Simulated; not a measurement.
**CrAuS2: geometry relaxation (part 1 of 2)**

- system: CrAuS2 (R-3m, 8 atoms in the cell)
- method: DFT, PBE, plane waves, PAW, Ueff = 3.7 eV on Cr d, spin-polarised

The structure derives from a Materials Project entry. Figures and captions count atoms from 1; the log counts them from 0 in places.

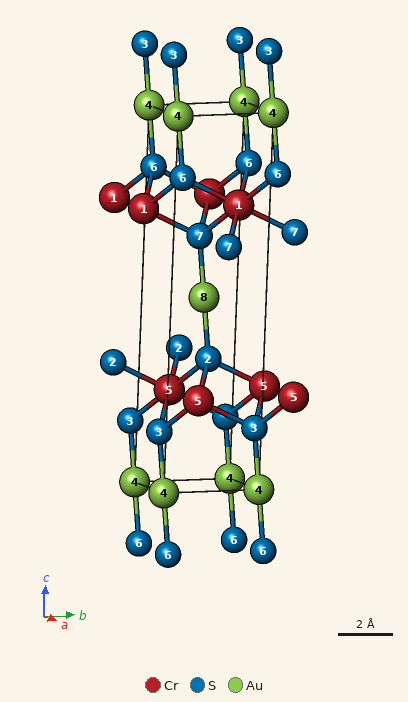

Figure 1. The structure as given in the input (ball-and-stick view of the reduced cell, seen slightly off an axis; bonded neighbours outside the cell are drawn too; atoms are numbered from 1 in the order of the input). Near neighbours in the crystal (not all of them lie inside the picture): Cr has 6 S at 2.44 Å; S has 1 Au at 2.31 Å and 3 Cr at 2.44 Å; Au has 2 S at 2.31 Å.

The input
```yaml
crystal:
  lattice:
    - [0.0, 2.094341004, 14.2585140194]
    - [-1.8137525137, -1.0471705021, 14.2585140194]
    - [1.8137525137, -1.0471705021, 14.2585140194]
  atoms:
    - { symbol: Cr, position: [0.25, 0.25, 0.25], spin: 3.32 }
    - { symbol: S, position: [0.4460068762, 0.4460068762, 0.4460068762] }
    - { symbol: S, position: [0.0539931238, 0.0539931238, 0.0539931238] }
    - { symbol: Au, position: [0.0, 0.0, 0.0] }
    - { symbol: Cr, position: [0.75, 0.75, 0.75], spin: -3.32 }
    - { symbol: S, position: [0.9460068762, 0.9460068762, 0.9460068762] }
    - { symbol: S, position: [0.5539931238, 0.5539931238, 0.5539931238] }
    - { symbol: Au, position: [0.5, 0.5, 0.5] }
basis:
  ecutwfc: 300
  ecutrho_ratio: 4
kpoints:
  mp_grid: { grid: [4, 4, 4] }
hamiltonian:
  xc: pbe
  hubbard: { sites: [{ species: Cr, l: d, u_eff: 3.7 }] }
scf:
  occupations: { method: gaussian, width: 0.05 }
  lower_state_search: "off"
output:
  forces: true
  stress: true
  eigenvalues: true
  populations: true
magnetization:
  spin_polarized: true
relax:
  f_tol: 0.01
  max_steps: 30
  cell: { stress_tol: 0.05 }
checkpoint:
  read: start.run
  write: ck
  compress: false
  write_wavefunctions: false
  write_every: 100000
```

Run as:
```bash
dft run input.yaml --threads 2 --pin off --max-ram 5120MiB --backend cpu --events-out ev --progress --plain --runs-dir out
```

Output
```
Warning: basis.ecutwfc = 300 eV is below the records' recommended 420 eV, and the density's cutoff is lower with it unless basis.ecutrho_ratio is high enough to keep the records' density cutoff: compare with a run at a higher cutoff
Warning: basis.ecutrho_ratio = 4 (ecutrho = 1200 eV) is below the records' recommended 1680 eV
Warning: checkpoint.read: spin seed differs: saved fdd9c00c3f2e…, current 40b848fcec48…; the loaded state replaces the seed-built initial guess (but the starting_ns of a DFT+U solve that opens without the state's occupation matrices), so the run may converge into the producing seed's basin, or, where the symmetry group that follows from this deck's starting moments and starting_ns does not hold the saved magnetisation, lose that magnetisation at its first build. Where atoms have moved since the state was saved, this difference can also decide whether moments are moved with them. A self-consistent run of this deck without the state starts from its starting moments and, under a DFT+U term, its starting_ns
basis.fft_grid_basis auto: the FFT boxes are laid along the combinations [[1, 0, -1], [0, 1, -1], [0, 0, 1]] of the cell's own vectors, 3.628, 3.628 and 14.412 Å long. The dense box has 24×24×90 points. Along the cell's own vectors, as sized, it would have 90×90×90, 14.06 times as many. Of the 12 symmetry operations that the crystal satisfies within crystal.symmetry.tolerance (time reversal apart; of a slab, those that keep its plane) the dense box along the cell's own vectors carries 12, and the one as laid loses 8 of those. basis.fft_grid_basis: typed keeps the cell's own vectors: state it where this run's energies or levels are differenced outside the engine with another run's, or held beside a run that keeps those vectors.
Cr: projections on atomic orbitals take those of the free atom [Ne] 3s2 3p6 3d5 4s1, of charge +0.00 (hamiltonian.pseudopotentials.projection_atoms); the dataset's partial waves leave at most 7.0e-7 of an orbital's norm unspanned inside its sphere
S: projections on atomic orbitals take those of the free atom [Ne] 3s2 3p4, of charge +0.00 (hamiltonian.pseudopotentials.projection_atoms); the dataset's partial waves leave at most 1.6e-7 of an orbital's norm unspanned inside its sphere
Au: projections on atomic orbitals take those of the free atom [Kr 4d10 4f14] 5s2 5p6 5d10 6s1, of charge +0.00 (hamiltonian.pseudopotentials.projection_atoms); the dataset's partial waves leave at most 9.9e-5 of an orbital's norm unspanned inside its sphere
Engine: dft, aarch64-unknown-linux-gnu
Pseudopotentials: kind: paw
Pseudopotential: Cr, paw, valence charge 14, recommended cutoff 420 eV (normal), Cr.paw
Pseudopotential: S, paw, valence charge 6, recommended cutoff 420 eV (normal), S.paw
Pseudopotential: Au, paw, valence charge 19, recommended cutoff 420 eV (normal), Au.paw
Functional definition: PBE
  parameter kappa = 0.804
  parameter beta = 0.06672455060314922
  exchange = pbe_x(kappa = kappa, mu = beta*pi^2/3)
  correlation = pbe_c(beta = beta)
Crystal: 8 atoms, lattice volume = 162.488 Å³
Basis set: ecut = 300 eV, 1913 PW (Γ), FFT grids on a1−a3, a2−a3, a3, exchange–correlation on 48×48×180 points (8 copies of the dense FFT grid, shifted against one another)
Bands: 58, of which v1, the nominal top of the filled ones, is band 45 counted from 1 (44 counted from 0)
Symmetry: 12 space group operations
Space group: R-3m (ITA 166), of the structure as read, at distance tolerance 5.5e-5 Å
Magnetic group: BNS 166.102 (UNI 1332), of the structure as read, at distance tolerance 5.5e-5 Å
k-points: 13 of 64
Non-local potential: Cr, projectors of the file, l = 0: 3, l = 1: 2, l = 2: 3, l = 3: 1
Non-local potential: S, projectors of the file, l = 0: 2, l = 1: 2, l = 2: 2
Non-local potential: Au, projectors of the file, l = 0: 3, l = 1: 2, l = 2: 2, l = 3: 1
PAW form: soft (Blöchl's): semilocal exchange-correlation on the pseudo side does not see the compensation charge
PAW one-centre angular grid: Cr, 590 points (default); XC on 64 Gauss nodes
PAW one-centre angular grid: S, 110 points (default); XC on 64 Gauss nodes
PAW one-centre angular grid: Au, 590 points (default); XC on 64 Gauss nodes
Initial density: read from a saved state, or passed on in memory by an earlier SCF of this step, an earlier step, the calling program or the single point that the run made first
Stability of the state it starts from, as read at its close in the collinear treatment: not read negative (Ritz values of 1 − χ₀K, real part plus size of imaginary part, from 0.46 to 3.6, by its mixing steps under the symmetry group of the SCF that read it); its run was given moments
Starting moments: Σ|m| = 6.64 μB on 2 of 8 sites; this step starts from the density that it was given
Initial wavefunctions: pseudopotential atomic-orbital guess
Functional: x = pbe(κ = 0.804, μ = 0.2195149727645171), c = pbe(β = 0.06672455060314922)
the translation (0.5, 0.5, 0.5) carries every atom to within crystal.symmetry.tolerance of an atom of its element with the starting moment reversed, but both spin channels are solved: the run starts from a saved state that isn't shown to keep it, or this solve from the single point that its walk made first
iter 1 solved again at ethr=1.53e-7 eV; its pass at ethr=3.10e-3 eV (dr2=1.37e-4 eV) is discarded
SCF iter   1: F=—  HF=-36661.499552 eV  |F-HF|=—  |Δ(HF+E_count)|=         —  Δρ=3.72e-6 (↑3.72e-6 ↓3.69e-6)  dr2=8.76e-8  dr2_m=4.52e-9  M=0.000 μB ∫|m|=7.751 μB  β_m=0.30  ethr=1.53e-7  ⟨swp⟩=3.0  Hψ=9393  notcnv=0
preconditioner: auto → Resta (q_TF=auto, 2.472 Å⁻¹)  ε∞=7.8  [insulator: Δε(μ)=0.918 eV  Ē_g=8.479 eV  σ=0.050 eV  W_gap=1.00  n_scr=46 (ndim 8)  ℏωp=22.2 eV  f_vac=0.014  D(μ)=0.00/eV (n_scr^D=0)  ε∞_Penn≈7.8]
spin=Collinear: Resta preconditioning applied to the charge; magnetization (m = ρ↑ − ρ↓) channel mixes plain (no charge-response kernel on spin).
SCF iter   2: F=—  HF=-36661.499555 eV  |F-HF|=—  |Δ(HF+E_count)|=   2.88e-6  Δρ=8.61e-7 (↑8.56e-7 ↓8.61e-7)  dr2=3.47e-9  dr2_m=3.58e-10  M=0.000 μB ∫|m|=7.751 μB  β_m=0.33  ethr=9.73e-11  ⟨swp⟩=7.9  Hψ=6010  notcnv=0
SCF iter   3: F=-36661.499555 eV  HF=-36661.499555 eV  |F-HF|=1.06e-9  |Δ(HF+E_count)|=  8.59e-10  Δρ=6.00e-7 (↑6.00e-7 ↓6.00e-7)  dr2=7.99e-10  dr2_m=2.28e-10  M=0.000 μB ∫|m|=7.751 μB  ethr=3.86e-12  ⟨swp⟩=1.0  Hψ=3170  notcnv=0
SCF 1 converged in 3 iterations: F = -36661.499555 eV  dr2 = 7.99e-10
  greatest PAW one-centre occupation: 1.001 electrons in one spin orbital (limit 2), on the Au atom at site 7 (counted from 0), in its partial waves of l = 0
relax step   1: F+E_penalty+E_count = -36661.49955536 eV  Δ(F+E_penalty+E_count) = +0.000e0 eV  max|allowed force component| = 1.689e-2 eV/Å  Δτ_max = 0.0000 Å  P = +0.105 GPa  Ω = 162.488 Å³  (3 SCF iters, dr2 threshold 1.00e-7 eV, accepted)
Crystal: 8 atoms, lattice volume = 163.479 Å³
Initial density: handed on by an earlier stage of this run
Initial wavefunctions: those handed on with the density
the translation (0.5, 0.5, 0.5) carries every atom to within crystal.symmetry.tolerance of an atom of its element with the starting moment reversed, but both spin channels are solved: the run starts from a saved state that isn't shown to keep it, or this solve from the single point that its walk made first
iter 1 solved again at ethr=4.43e-6 eV; its pass at ethr=3.10e-3 eV (dr2=3.99e-3 eV) is discarded
SCF iter   1: F=—  HF=-36661.454012 eV  |F-HF|=—  |Δ(HF+E_count)|=         —  Δρ=6.23e-4 (↑6.23e-4 ↓6.23e-4)  dr2=3.99e-3  dr2_m=1.35e-4  M=0.000 μB ∫|m|=7.766 μB  β_m=0.30  ethr=4.43e-6  ⟨swp⟩=2.0  Hψ=7138  notcnv=0
preconditioner: auto → Resta (q_TF=auto, 2.470 Å⁻¹)  ε∞=7.8  [insulator: Δε(μ)=0.943 eV  Ē_g=8.475 eV  σ=0.050 eV  W_gap=1.00  n_scr=46 (ndim 8)  ℏωp=22.1 eV  f_vac=0.016  D(μ)=0.00/eV (n_scr^D=0)  ε∞_Penn≈7.8]
spin=Collinear: Resta preconditioning applied to the charge; magnetization (m = ρ↑ − ρ↓) channel mixes plain (no charge-response kernel on spin).
SCF iter   2: F=—  HF=-36661.453775 eV  |F-HF|=—  |Δ(HF+E_count)|=   2.37e-4  Δρ=4.60e-4 (↑4.60e-4 ↓4.60e-4)  dr2=1.66e-3  dr2_m=9.45e-5  M=0.000 μB ∫|m|=7.769 μB  β_m=0.58  ethr=4.43e-6  ⟨swp⟩=1.0  Hψ=1508  notcnv=0
SCF iter   3: F=—  HF=-36661.453814 eV  |F-HF|=—  |Δ(HF+E_count)|=   3.85e-5  Δρ=2.02e-4 (↑2.02e-4 ↓2.01e-4)  dr2=3.12e-4  dr2_m=1.07e-5  M=0.000 μB ∫|m|=7.771 μB  β_m=0.55  ethr=1.84e-6  ⟨swp⟩=2.0  Hψ=2002  notcnv=0
SCF iter   4: F=—  HF=-36661.453843 eV  |F-HF|=—  |Δ(HF+E_count)|=   2.92e-5  Δρ=9.75e-5 (↑9.75e-5 ↓9.74e-5)  dr2=3.44e-5  dr2_m=7.01e-6  M=0.000 μB ∫|m|=7.775 μB  β_m=0.62  ethr=3.47e-7  ⟨swp⟩=2.0  Hψ=2046  notcnv=0
SCF iter   5: F=—  HF=-36661.453857 eV  |F-HF|=—  |Δ(HF+E_count)|=   1.37e-5  Δρ=3.55e-5 (↑3.55e-5 ↓3.55e-5)  dr2=3.55e-6  dr2_m=9.23e-7  M=0.000 μB ∫|m|=7.776 μB  β_m=0.81  ethr=3.83e-8  ⟨swp⟩=2.2  Hψ=2260  notcnv=0
SCF iter   6: F=-36661.453861 eV  HF=-36661.453860 eV  |F-HF|=1.26e-7  |Δ(HF+E_count)|=   3.84e-6  Δρ=8.97e-6 (↑8.97e-6 ↓8.47e-6)  dr2=1.99e-7  dr2_m=6.09e-8  M=0.000 μB ∫|m|=7.777 μB  ethr=4.45e-10  ⟨swp⟩=3.0  Hψ=5878  notcnv=0
SCF 2 converged in 6 iterations: F = -36661.453861 eV  dr2 = 1.99e-7
[... from here on the iterations of each SCF are left out, up to the last one ...]
relax step   2: F+E_penalty+E_count = -36661.45386052 eV  Δ(F+E_penalty+E_count) = +4.569e-2 eV  max|allowed force component| = 6.361e-2 eV/Å  Δτ_max = 0.0109 Å  P = -0.293 GPa  Ω = 163.479 Å³  energy of the carried Pulay correction = -4.408e-2 eV  (6 SCF iters, dr2 threshold 4.01e-7 eV, rejected (line search))
Crystal: 8 atoms, lattice volume = 162.830 Å³
the translation (0.5, 0.5, 0.5) carries every atom to within crystal.symmetry.tolerance of an atom of its element with the starting moment reversed, but both spin channels are solved: the run starts from a saved state that isn't shown to keep it, or this solve from the single point that its walk made first
preconditioner: auto → Resta (q_TF=auto, 2.472 Å⁻¹)  ε∞=7.8  [insulator: Δε(μ)=0.926 eV  Ē_g=8.472 eV  σ=0.050 eV  W_gap=1.00  n_scr=46 (ndim 8)  ℏωp=22.2 eV  f_vac=0.014  D(μ)=0.00/eV (n_scr^D=0)  ε∞_Penn≈7.8]
spin=Collinear: Resta preconditioning applied to the charge; magnetization (m = ρ↑ − ρ↓) channel mixes plain (no charge-response kernel on spin).
SCF 3 converged in 11 iterations: F = -36661.485759 eV  dr2 = 2.21e-11
relax step   3: F+E_penalty+E_count = -36661.48575920 eV  Δ(F+E_penalty+E_count) = +1.380e-2 eV  max|allowed force component| = 4.310e-3 eV/Å  Δτ_max = 0.0040 Å  P = +0.012 GPa  Ω = 162.830 Å³  energy of the carried Pulay correction = -1.523e-2 eV  (11 SCF iters, accepted)
Initial wavefunctions: pseudopotential atomic-orbital guess (no wavefunctions were taken with the density)
the translation (0.5, 0.5, 0.5) carries every atom to within crystal.symmetry.tolerance of an atom of its element with the starting moment reversed, but both spin channels are solved: the run starts from a saved state that isn't shown to keep it, or this solve from the single point that its walk made first
preconditioner: auto → Resta (q_TF=auto, 2.472 Å⁻¹)  ε∞=7.8  [insulator: Δε(μ)=0.926 eV  Ē_g=8.477 eV  σ=0.050 eV  W_gap=1.00  n_scr=46 (ndim 8)  ℏωp=22.2 eV  f_vac=0.015  D(μ)=0.00/eV (n_scr^D=0)  ε∞_Penn≈7.8]
spin=Collinear: Resta preconditioning applied to the charge; magnetization (m = ρ↑ − ρ↓) channel mixes plain (no charge-response kernel on spin).
SCF 4 converged in 9 iterations: F = -36661.499367 eV  dr2 = 1.25e-12
relax step   4: F+E_penalty+E_count = -36661.49936670 eV  Δ(F+E_penalty+E_count) = -1.361e-2 eV  max|allowed force component| = 4.518e-3 eV/Å  Δτ_max = 0.0000 Å  P = +0.117 GPa  Ω = 162.830 Å³  stress off target by 1.70e-1 GPa  SCF on the basis re-selected at this cell (its energy is not comparable with the rows above)  (9 SCF iters)
basis re-selected at this cell: Δ(F+E_penalty+E_count) = -1.361e-2 eV, ΔP = +0.105 GPa vs the last step (what re-selecting the basis moved, of the pressure what is left beyond the Pulay correction that the steps carried, after the strain that the cell walked since its last selection, with what the two solves' SCF thresholds leave and, on support functions, any second-order correction that the steps lacked; it is no measure of the basis error at this ecutwfc). This SCF's stress stands 1.70e-1 GPa from its target on what of the cell is left free (relax.cell.stress_tol is 5.00e-2 GPa) and its largest allowed force component is 4.52e-3 eV/Å (relax.f_tol is 1.00e-2 eV/Å): not within both, so this SCF does not close the relaxation
Crystal: 8 atoms, lattice volume = 162.990 Å³
the translation (0.5, 0.5, 0.5) carries every atom to within crystal.symmetry.tolerance of an atom of its element with the starting moment reversed, but both spin channels are solved: the run starts from a saved state that isn't shown to keep it, or this solve from the single point that its walk made first
preconditioner: auto → Resta (q_TF=auto, 2.471 Å⁻¹)  ε∞=7.8  [insulator: Δε(μ)=0.928 eV  Ē_g=8.476 eV  σ=0.050 eV  W_gap=1.00  n_scr=46 (ndim 8)  ℏωp=22.2 eV  f_vac=0.015  D(μ)=0.00/eV (n_scr^D=0)  ε∞_Penn≈7.8]
spin=Collinear: Resta preconditioning applied to the charge; magnetization (m = ρ↑ − ρ↓) channel mixes plain (no charge-response kernel on spin).
SCF 5 converged in 6 iterations: F = -36661.492431 eV  dr2 = 1.00e-8
relax step   5: F+E_penalty+E_count = -36661.49243072 eV  Δ(F+E_penalty+E_count) = +6.936e-3 eV  max|allowed force component| = 7.745e-3 eV/Å  Δτ_max = 0.0008 Å  P = +0.026 GPa  Ω = 162.990 Å³  energy of the carried Pulay correction = -7.052e-3 eV  (6 SCF iters, dr2 threshold 7.22e-8 eV, accepted)
the translation (0.5, 0.5, 0.5) carries every atom to within crystal.symmetry.tolerance of an atom of its element with the starting moment reversed, but both spin channels are solved: the run starts from a saved state that isn't shown to keep it, or this solve from the single point that its walk made first
preconditioner: auto → Resta (q_TF=auto, 2.471 Å⁻¹)  ε∞=7.8  [insulator: Δε(μ)=0.925 eV  Ē_g=8.475 eV  σ=0.050 eV  W_gap=1.00  n_scr=46 (ndim 8)  ℏωp=22.2 eV  f_vac=0.015  D(μ)=0.00/eV (n_scr^D=0)  ε∞_Penn≈7.8]
spin=Collinear: Resta preconditioning applied to the charge; magnetization (m = ρ↑ − ρ↓) channel mixes plain (no charge-response kernel on spin).
SCF 6 converged in 8 iterations: F = -36661.497241 eV  dr2 = 9.66e-12
relax step   6: F+E_penalty+E_count = -36661.49724086 eV  Δ(F+E_penalty+E_count) = -4.810e-3 eV  max|allowed force component| = 7.577e-3 eV/Å  Δτ_max = 0.0000 Å  P = +0.074 GPa  Ω = 162.990 Å³  stress off target by 1.03e-1 GPa  SCF on the basis re-selected at this cell (its energy is not comparable with the rows above)  (8 SCF iters)
basis re-selected at this cell: Δ(F+E_penalty+E_count) = -4.810e-3 eV, ΔP = +0.048 GPa vs the last step (what re-selecting the basis moved, of the pressure what is left beyond the Pulay correction that the steps carried, after the strain that the cell walked since its last selection, with what the two solves' SCF thresholds leave and, on support functions, any second-order correction that the steps lacked; it is no measure of the basis error at this ecutwfc). This SCF's stress stands 1.03e-1 GPa from its target on what of the cell is left free (relax.cell.stress_tol is 5.00e-2 GPa) and its largest allowed force component is 7.58e-3 eV/Å (relax.f_tol is 1.00e-2 eV/Å): not within both, so this SCF does not close the relaxation
Crystal: 8 atoms, lattice volume = 163.109 Å³
the translation (0.5, 0.5, 0.5) carries every atom to within crystal.symmetry.tolerance of an atom of its element with the starting moment reversed, but both spin channels are solved: the run starts from a saved state that isn't shown to keep it, or this solve from the single point that its walk made first
preconditioner: auto → Resta (q_TF=auto, 2.471 Å⁻¹)  ε∞=7.8  [insulator: Δε(μ)=0.924 eV  Ē_g=8.474 eV  σ=0.050 eV  W_gap=1.00  n_scr=46 (ndim 8)  ℏωp=22.1 eV  f_vac=0.015  D(μ)=0.00/eV (n_scr^D=0)  ε∞_Penn≈7.8]
spin=Collinear: Resta preconditioning applied to the charge; magnetization (m = ρ↑ − ρ↓) channel mixes plain (no charge-response kernel on spin).
SCF 7 converged in 6 iterations: F = -36661.492054 eV  dr2 = 3.88e-9
relax step   7: F+E_penalty+E_count = -36661.49205389 eV  Δ(F+E_penalty+E_count) = +5.187e-3 eV  max|allowed force component| = 5.052e-3 eV/Å  Δτ_max = 0.0004 Å  P = +0.020 GPa  Ω = 163.109 Å³  energy of the carried Pulay correction = -5.235e-3 eV  (6 SCF iters, dr2 threshold 2.66e-8 eV, accepted)
the translation (0.5, 0.5, 0.5) carries every atom to within crystal.symmetry.tolerance of an atom of its element with the starting moment reversed, but both spin channels are solved: the run starts from a saved state that isn't shown to keep it, or this solve from the single point that its walk made first
iter 1 solved again at ethr=1.18e-7 eV; its pass at ethr=3.10e-3 eV (dr2=1.06e-4 eV) is discarded
SCF iter   1: F=—  HF=-36661.496137 eV  |F-HF|=—  |Δ(HF+E_count)|=         —  Δρ=1.07e-4 (↑1.07e-4 ↓1.07e-4)  dr2=2.96e-6  dr2_m=8.52e-8  M=0.000 μB ∫|m|=7.772 μB  β_m=0.30  ethr=1.18e-7  ⟨swp⟩=3.0  Hψ=9414  notcnv=0
preconditioner: auto → Resta (q_TF=auto, 2.471 Å⁻¹)  ε∞=7.8  [insulator: Δε(μ)=0.923 eV  Ē_g=8.473 eV  σ=0.050 eV  W_gap=1.00  n_scr=46 (ndim 8)  ℏωp=22.1 eV  f_vac=0.015  D(μ)=0.00/eV (n_scr^D=0)  ε∞_Penn≈7.8]
spin=Collinear: Resta preconditioning applied to the charge; magnetization (m = ρ↑ − ρ↓) channel mixes plain (no charge-response kernel on spin).
SCF iter   2: F=—  HF=-36661.496645 eV  |F-HF|=—  |Δ(HF+E_count)|=   5.08e-4  Δρ=7.51e-5 (↑7.51e-5 ↓7.51e-5)  dr2=1.30e-6  dr2_m=6.32e-9  M=0.000 μB ∫|m|=7.772 μB  β_m=0.46  ethr=3.29e-9  ⟨swp⟩=2.1  Hψ=2042  notcnv=0
SCF iter   3: F=—  HF=-36661.497028 eV  |F-HF|=—  |Δ(HF+E_count)|=   3.83e-4  Δρ=3.68e-5 (↑3.68e-5 ↓3.68e-5)  dr2=2.91e-7  dr2_m=2.20e-9  M=0.000 μB ∫|m|=7.772 μB  β_m=0.66  ethr=1.45e-9  ⟨swp⟩=2.0  Hψ=1789  notcnv=0
SCF iter   4: F=—  HF=-36661.497150 eV  |F-HF|=—  |Δ(HF+E_count)|=   1.21e-4  Δρ=1.92e-6 (↑1.91e-6 ↓1.92e-6)  dr2=4.62e-9  dr2_m=8.13e-10  M=0.000 μB ∫|m|=7.772 μB  β_m=0.65  ethr=3.23e-10  ⟨swp⟩=2.0  Hψ=2199  notcnv=0
SCF iter   5: F=—  HF=-36661.497150 eV  |F-HF|=—  |Δ(HF+E_count)|=   2.16e-7  Δρ=9.21e-7 (↑9.21e-7 ↓8.92e-7)  dr2=3.29e-9  dr2_m=5.80e-10  M=0.000 μB ∫|m|=7.772 μB  β_m=0.83  ethr=5.13e-12  ⟨swp⟩=2.0  Hψ=2678  notcnv=0
SCF iter   6: F=—  HF=-36661.497150 eV  |F-HF|=—  |Δ(HF+E_count)|=   1.83e-9  Δρ=2.95e-7 (↑2.16e-7 ↓2.95e-7)  dr2=1.96e-10  dr2_m=5.74e-11  M=0.000 μB ∫|m|=7.772 μB  β_m=0.91  ethr=3.66e-12  ⟨swp⟩=2.3  Hψ=2137  notcnv=0
SCF iter   7: F=—  HF=-36661.497150 eV  |F-HF|=—  |Δ(HF+E_count)|=  2.98e-10  Δρ=1.44e-7 (↑1.24e-7 ↓1.44e-7)  dr2=1.16e-10  dr2_m=5.49e-12  M=0.000 μB ∫|m|=7.772 μB  β_m=0.82  ethr=1.00e-12  ⟨swp⟩=4.3  Hψ=4405  notcnv=0
SCF iter   8: F=-36661.497150 eV  HF=-36661.497150 eV  |F-HF|=0.00e0  |Δ(HF+E_count)|=  2.18e-11  Δρ=8.43e-8 (↑8.43e-8 ↓5.71e-8)  dr2=3.66e-11  dr2_m=8.81e-13  M=0.000 μB ∫|m|=7.772 μB  ethr=1.00e-12  ⟨swp⟩=3.0  Hψ=3690  notcnv=0
SCF 8 converged in 8 iterations: F = -36661.497150 eV  dr2 = 3.66e-11
relax step   8: F+E_penalty+E_count = -36661.49714987 eV  Δ(F+E_penalty+E_count) = -5.096e-3 eV  max|allowed force component| = 4.925e-3 eV/Å  Δτ_max = 0.0000 Å  P = +0.040 GPa  Ω = 163.109 Å³  stress off target by 4.15e-2 GPa  SCF on the basis re-selected at this cell (its energy is not comparable with the rows above)  (8 SCF iters)
```

The run behind this (8 atoms in its input) took 50 s of wall time on 2 threads of Arm Neoverse V1, with a peak memory of 0.56 GiB. The host was shared with other jobs. The program was a development build.
